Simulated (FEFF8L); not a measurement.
# MgI₂: extended fine structure at the I K edge

MgI₂ in the trigonal space group P3̄m1; a = 4.140 Å and c = 6.880 Å. The EXAFS of the I atoms was computed with FEFF from the structure: scattering paths within 6.1 Å, amplitude factor 1. Left: the oscillations, weighted by k². Right: the size of their Fourier transform over k from 3 to 14.5 1/Å. Ticks at the foot mark the neighbours' distances.

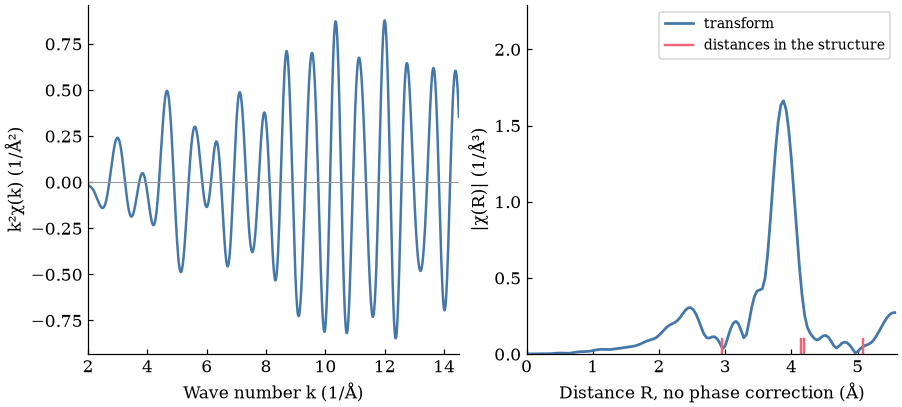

The transform's first clear peak stands at 2.46 Å, 0.48 Å short of the nearest shell (three Mg at 2.94 Å): without a phase correction peaks appear at too small a distance. Farther out follow six I at 4.14 Å, six I at 4.19 Å and three Mg at 5.08 Å. The highest peak lies at 3.87 Å. Thermal motion is put in for 20 K by a Debye model, whose Debye temperature of 180 K is assumed. One Debye temperature serves for all pairs, so stiff bonds are damped too much and soft ones too little.

The run (FEFF8L, EXAFS paths, MgI2, core hole full) took 1.1 s on 1 thread of AMD EPYC 7R43 (Zen 3), shared host.
